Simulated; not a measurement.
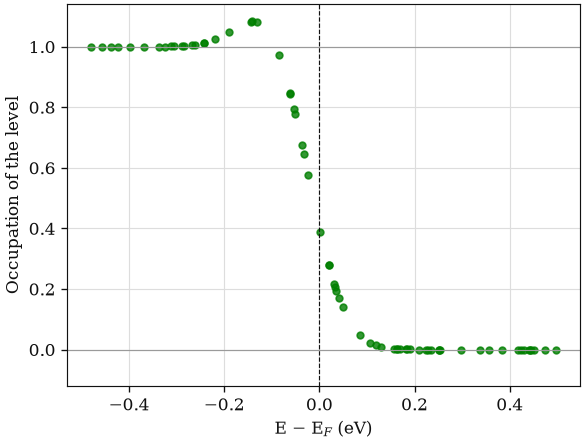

Occupations of the one-electron levels of the k mesh against their energy, from a run on Al, space group P6_3/mmc, 2 atoms in the cell, with the program.

> Which smearing scheme was used (Fermi-Dirac, Gaussian, Methfessel-Paxton or cold), and about what width?

cold (Marzari-Vanderbilt) smearing with a width of 0.1 eV. The occupations overshoot 1 below the Fermi level (up to 1.08) but never turn negative, and they are not symmetric about it.

Timing: the run behind this (2 atoms in its input) took 7.2 s of wall time on one thread of Intel Xeon 6975P-C (Granite Rapids). The host was shared with other jobs. The program was a development build.
